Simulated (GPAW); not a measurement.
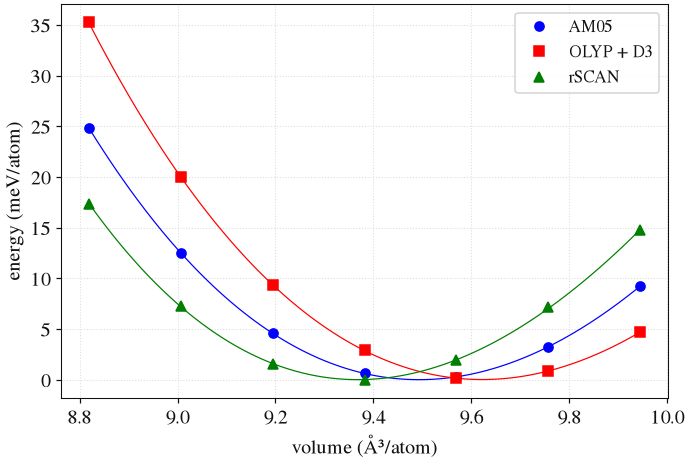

Plotted: energy against volume, with one curve for each functional, for MgO₂ (space group Pa-3).

How it was computed, with GPAW 26.7.0: PAW DFT in plane waves, on a grid or in atomic orbitals, no spin polarisation; energies at scaled volumes of the given cell, shape and fractions fixed, counted from the fit's minimum, third-order Birch-Murnaghan fit. All runs: no spin polarisation.

k mesh 4×4×4; occupations Fermi–Dirac; smearing width 0.05 eV; wave cutoff 800 eV.

Settings that differ: AM05: potentials PAW-data-sets-made-by gpaw-setup-for-the-functional; OLYP + D3: potentials PAW-data-sets-made-by gpaw-setup-for-the-functional; rSCAN: potentials GPAW-PAW-data-sets-(gpaw-data-1.2.1).

Order the curves by fitted equilibrium volume, smallest first.

rSCAN 9.368, AM05 9.493, OLYP + D3 9.622 Å³/atom.

Keep in mind: coarse k mesh; the fit and the printed pressures don't fully agree, or the minimum lies near the end of the range (rSCAN); shape and atomic fractions are frozen while scaling, which makes layered, chain and framework solids too stiff.

Wall times with 12 atoms in the input: rSCAN equation of state, 9.1 min on one thread of AMD EPYC 9R45 (Zen 5); OLYP+D3 equation of state, 13 min on one thread of Arm Neoverse V1; AM05 equation of state, 13 min on one thread of Arm Neoverse V1. Each time covers all that its run computed. The hosts were shared with other jobs, which can slow a run.
